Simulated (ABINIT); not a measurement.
## Optical-spectrum calculation of CSO (part 1 of 2)

The run: optical-spectrum calculation of CSO (Cm, 3 atoms in the cell). Method and program: Kohn-Sham DFT of a periodic cell, PBEsol, PseudoDojo NC SR PBEsol v0.4.1 standard, no spin polarisation (ABINIT 10.8.3).

The structure derives from a Materials Project entry.

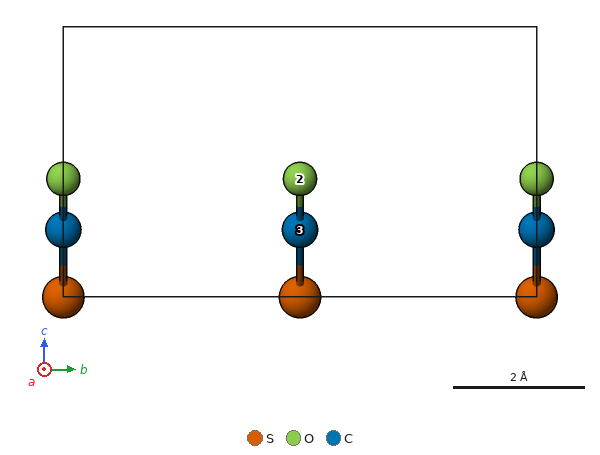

*The structure as given in the input (ball-and-stick view of the cell 2 times as large as that of the calculation, set on its symmetry axes, along the a axis; atoms are numbered from 1 in the order of the input). An atom can appear more than once, as a periodic image.*

Near neighbours in the periodic cell (some may lie outside the picture): S has 1 C at 1.56 Å; O has 1 C at 1.18 Å; C has 1 O at 1.18 Å and 1 S at 1.56 Å.

## The input
```
ndtset 3

pp_dirpath "./"
pseudos "S.upf, O.upf, C.upf"

acell 8.4352724155 8.4352724155 8.021833635
rprim
     0.5826297867    -0.8127376770     0.0000000000
     0.5826297867     0.8127376770     0.0000000000
    -0.2193159575     0.0000000000     0.9756538888
ntypat 3
znucl 16 8 6
natom 3
typat 1 2 3
chkprim 0
chksymtnons 0
tolsym 1.0e-6
xred
   0.3116820000   0.3116820000   0.9985050000
   0.7837420000   0.7837420000   0.4364290000
   0.5803870000   0.5803870000   0.2483450000

ecut 37.0

ngkpt 8 8 8
nshiftk 1
shiftk 0.0 0.0 0.0
istwfk *1

ixc -116133

occopt 1

nstep 80
diemac 6.0

iomode 3
prteig 0
prtebands 0

nband1 8
tolvrs1 1.0e-12
prtden1 1
prtwf1 0
kptopt1 1

iscf2 -2
getden2 1
nband2 24
nbdbuf2 4
tolwfr2 1.0e-12
nstep2 120
prtden2 0
kptopt2 1

optdriver3 8
wfk_task3 "wfk_optics_fullbz"
getwfk3 2
nband3 20
kptopt3 1
prtevk3 1
inclvkb3 2
```

## File optic.abi
```
&FILES
 ddkfile_1 = 'runo_DS3_1_EVK.nc',
 ddkfile_2 = 'runo_DS3_2_EVK.nc',
 ddkfile_3 = 'runo_DS3_3_EVK.nc',
 wfkfile = 'runo_DS3_WFK.nc'
/
&PARAMETERS
 broadening = 0.003675,
 domega = 0.002,
 maxomega = 0.8,
 scissor = 0.036749,
 tolerance = 0.002
/
&COMPUTATIONS
 num_lin_comp = 3,
 lin_comp = 11,22,33,
 num_nonlin_comp = 2,
 nonlin_comp = 333,311
/
```

Machine: 1 thread of Arm Neoverse V1, 112 GiB of memory available, shared host.

Launched with:
```bash
abinit run.abi > log 2>&1
optic optic.abi > optic.log 2>&1
```

## Log
```
.Version 10.8.3 of ABINIT
 DATASET    1 : space group Cm (#  8); Bravais mC (1-face-center monocl.)
================================================================================
 Values of the parameters that define the memory need for DATASET  1.
     intxc =       0    ionmov =       0      iscf =       7    lmnmax =       6
     lnmax =       6     mgfft =      48  mpssoang =       3    mqgrid =    3001
     natom =       3  nloc_mem =       1    nspden =       1   nspinor =       1
    nsppol =       1      nsym =       2    n1xccc =    2501    ntypat =       3
    occopt =       1   xclevel =       2
       mpw =        5699          nfft =      103680          nkpt =         150
================================================================================
================================================================================

 DATASET    2 : space group Cm (#  8); Bravais mC (1-face-center monocl.)
================================================================================
 Values of the parameters that define the memory need for DATASET  2.
     intxc =       0    ionmov =       0      iscf =      -2    lmnmax =       6
     lnmax =       6     mgfft =      48  mpssoang =       3    mqgrid =    3001
     natom =       3  nloc_mem =       1    nspden =       1   nspinor =       1
    nsppol =       1      nsym =       2    n1xccc =    2501    ntypat =       3
    occopt =       1   xclevel =       2
       mpw =        5699          nfft =      103680          nkpt =         150
================================================================================
================================================================================

 DATASET    3 : space group Cm (#  8); Bravais mC (1-face-center monocl.)
================================================================================
 Values of the parameters that define the memory need for DATASET  3.
     intxc =       0    ionmov =       0      iscf =       7    lmnmax =       6
     lnmax =       6     mgfft =      48  mpssoang =       3    mqgrid =    3001
     natom =       3  nloc_mem =       1    nspden =       1   nspinor =       1
    nsppol =       1      nsym =       2    n1xccc =    2501    ntypat =       3
    occopt =       1   xclevel =       2
       mpw =        5699          nfft =      103680          nkpt =         150
================================================================================
================================================================================

--------------------------------------------------------------------------------
------------- Echo of variables that govern the present computation ------------
--------------------------------------------------------------------------------
 -outvars: echo values of preprocessed input variables --------
            acell      8.4352724155E+00  8.4352724155E+00  8.0218336350E+00 Bohr
              amu      3.20660000E+01  1.59994000E+01  1.20110000E+01
          chkprim           0
      chksymtnons           0
           diemac      6.00000000E+00
             ecut      3.70000000E+01 Hartree
           getden1          0
           getden2          1
           getden3          0
           getwfk1          0
           getwfk2          0
           getwfk3          2
             iscf1          7
             iscf2         -2
             iscf3          7
                       outvar_i_n : Printing only first  50 k-points.
              ixc     -116133
           jdtset        1    2    3
                       outvar_i_n : Printing only first  50 k-points.
         kptrlatt        8    0    0      0    8    0      0    0    8
          kptrlen      6.41746691E+01
            natom           3
            nband1          8
            nband2         24
            nband3         20
           nbdbuf1          0
           nbdbuf2          4
           nbdbuf3          0
           ndtset           3
            ngfft          48      48      45
             nkpt         150
            nstep1         80
            nstep2        120
            nstep3         80
             nsym           2
           ntypat           3
        optdriver1          0
        optdriver2          0
        optdriver3          8
           prtden1          1
           prtden2          0
           prtden3          1
        prtebands           0
           prteig           0
           prtevk1          0
           prtevk2          0
           prtevk3          1
            prtwf1          0
            prtwf2          1
            prtwf3          1
            rprim      5.8262978670E-01 -8.1273767700E-01  0.0000000000E+00
                       5.8262978670E-01  8.1273767700E-01  0.0000000000E+00
                      -2.1931595750E-01  0.0000000000E+00  9.7565388880E-01
          spgroup           8
           tolsym      1.00000000E-06
           tolvrs1     1.00000000E-12
           tolvrs2     0.00000000E+00
           tolvrs3     0.00000000E+00
           tolwfr1     0.00000000E+00
           tolwfr2     1.00000000E-12
           tolwfr3     0.00000000E+00
            typat      1  2  3
         wfk_task1          0
         wfk_task2          0
         wfk_task3          7
                       outvars : Printing only first  50 k-points.
           xangst      6.9159455840E-01  1.2970560653E-17  4.1354312707E+00
                       3.6702696816E+00  4.7023743718E-17  1.8075243830E+00
                       2.7876368009E+00 -1.1520943206E-16  1.0285513632E+00
            xcart      1.3069243055E+00  2.4510807333E-17  7.8148325142E+00
                       6.9358045065E+00  8.8861997042E-17  3.4157260498E+00
                       5.2678700923E+00 -2.1771427371E-16  1.9436803829E+00
             xred      3.1168200000E-01  3.1168200000E-01  9.9850500000E-01
                       7.8374200000E-01  7.8374200000E-01  4.3642900000E-01
                       5.8038700000E-01  5.8038700000E-01  2.4834500000E-01
            znucl       16.00000    8.00000    6.00000

================================================================================

 chkinp: Checking input parameters for consistency, jdtset=   1.

 chkinp: Checking input parameters for consistency, jdtset=   2.

 chkinp: Checking input parameters for consistency, jdtset=   3.

================================================================================
== DATASET  1 ==================================================================

--- !DatasetInfo
iteration_state: {dtset: 1, }
dimensions: {natom: 3, nkpt: 150, mband: 8, nsppol: 1, nspinor: 1, nspden: 1, mpw: 5699, }
cutoff_energies: {ecut:  37.0, pawecutdg:  -1.0, }
electrons: {nelect:   1.60000000E+01, charge:   0.00000000E+00, occopt:   1.00000000E+00, tsmear:   1.00000000E-02, }
meta: {optdriver: 0, ionmov: 0, optcell: 0, iscf: 7, paral_kgb: 0, }
...

 Real(R)+Recip(G) space primitive vectors, cartesian coordinates (Bohr,Bohr^-1):
 R(1)=  4.9146410 -6.8556637  0.0000000  G(1)=  0.1017368 -0.0729324  0.0228693
 R(2)=  4.9146410  6.8556637  0.0000000  G(2)=  0.1017368  0.0729324  0.0228693
 R(3)= -1.7593161  0.0000000  7.8265332  G(3)=  0.0000000  0.0000000  0.1277705
 Unit cell volume ucvol=  5.2740073E+02 bohr^3
 Angles (23,13,12)=  9.73413263E+01  9.73413263E+01  1.08728558E+02 degrees

 getcut: wavevector=  0.0000  0.0000  0.0000  ngfft=  48  48  45
         ecut(hartree)=     37.000   => boxcut(ratio)=   2.00316

--- Pseudopotential description ------------------------------------------------
- pspini: atom type   1  psp file is ./S.upf
  16.00000   6.00000  180301                  znucl, zion, pspdat
12 -116133 2 -1 1146                          pspcod,pspxc,lmax,lloc,mmax
     nproj     2     2     2

- pspini: atom type   2  psp file is ./O.upf
   8.00000   6.00000  180301                  znucl, zion, pspdat
12 -116133 2 -1 936                           pspcod,pspxc,lmax,lloc,mmax
     nproj     2     2     1

- pspini: atom type   3  psp file is ./C.upf
   6.00000   4.00000  180301                  znucl, zion, pspdat
12 -116133 1 -1 1248                          pspcod,pspxc,lmax,lloc,mmax
     nproj     2     2     0

   3.08745608E+02                                ecore*ucvol(ha*bohr**3)
--------------------------------------------------------------------------------

================================================================================

--- !BeginCycle
iteration_state: {dtset: 1, }
solver: {iscf: 7, nstep: 80, nline: 4, wfoptalg: 0, }
tolerances: {tolvrs: 1.00E-12, }
...

     iter   Etot(hartree)      deltaE(h)  residm     vres2
 ETOT  1  -33.334323081233    -3.333E+01 1.283E-01 1.663E+02
 ETOT  2  -33.438043054600    -1.037E-01 1.690E-03 2.560E+02
 ETOT  3  -33.473119857007    -3.508E-02 7.679E-04 1.115E+01
 ETOT  4  -33.471947855958     1.172E-03 1.368E-04 2.141E+01
 ETOT  5  -33.475247087402    -3.299E-03 1.092E-04 1.900E+00
 ETOT  6  -33.475545294065    -2.982E-04 1.063E-05 6.983E-02
 ETOT  7  -33.475556655097    -1.136E-05 1.752E-07 9.056E-03
 ETOT  8  -33.475558201742    -1.547E-06 2.596E-08 1.229E-04
 ETOT  9  -33.475558205081    -3.338E-09 2.065E-10 4.406E-05
 ETOT 10  -33.475558211654    -6.573E-09 1.642E-10 1.145E-06
 ETOT 11  -33.475558211740    -8.568E-11 1.841E-12 4.536E-08
 ETOT 12  -33.475558211744    -4.356E-12 2.085E-13 3.347E-09
 ETOT 13  -33.475558211744    -2.203E-13 6.467E-15 2.070E-10
 ETOT 14  -33.475558211744    -4.974E-14 8.137E-16 3.129E-11
 ETOT 15  -33.475558211744    -2.132E-14 1.071E-16 5.064E-12
 ETOT 16  -33.475558211745    -1.044E-12 2.517E-17 3.122E-13

 At SCF step   16       vres2   =  3.12E-13 < tolvrs=  1.00E-12 =>converged.

 Cartesian components of stress tensor (hartree/bohr^3)
  sigma(1 1)=  4.09790169E-05  sigma(3 2)=  0.00000000E+00
  sigma(2 2)=  1.25390917E-05  sigma(3 1)=  3.47634631E-05
  sigma(3 3)=  3.83375465E-05  sigma(2 1)=  0.00000000E+00
```

Run time: the ABINIT run behind this (3 atoms in its input) took 13 min of wall time on one thread of Arm Neoverse V1. The machine was shared with other jobs.
